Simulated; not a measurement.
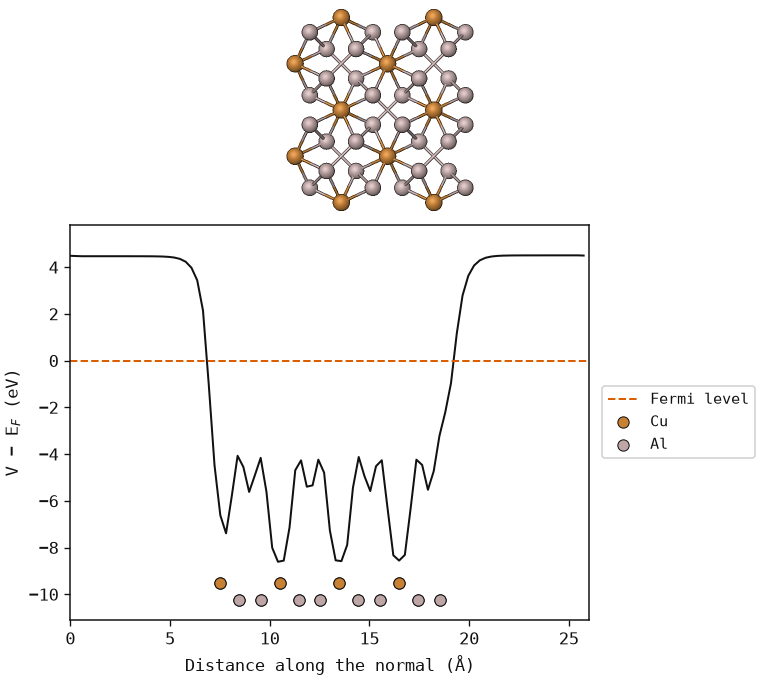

Plane-averaged electrostatic potential energy of an electron across the slab; circles at the bottom mark the heights of the atoms. The structure is drawn too.

The material is a (100) slab cut from Al$_{2}$Cu (I4/mcm), unrelaxed, ended by Al above and Cu below, 24 atoms in the cell; a = 4.83 Å, b = 5.99 Å, c = 26.03 Å, α = 90.00°, β = 90.00°, γ = 90.00°.

Computed with an electronic-structure code: DFT PBEsol, scalar-relativistic, plane waves, PAW, no spin polarisation, 7×6×1 k mesh.

Read off the work function of each face.

The work function is 4.50 eV on the top face and 4.47 eV on the bottom face. The two vacuum levels nearly agree, so the slab has next to no dipole along its normal.

How thick are slab and vacuum?

The outermost atoms are 11.0 Å apart, which leaves 15.0 Å of vacuum in a cell 26.0 Å high.

The atoms aren't at rest in this cell (largest force 0.6 eV/Å), so the relaxed material can differ.

Run time: the PBEsol single point behind this (24 atoms in its input) needed 1.8 min of wall time on 2 threads of Intel Xeon Platinum 8375C (Ice Lake), with a peak memory of 2 GiB. The host was shared with other jobs. The program was a development build.
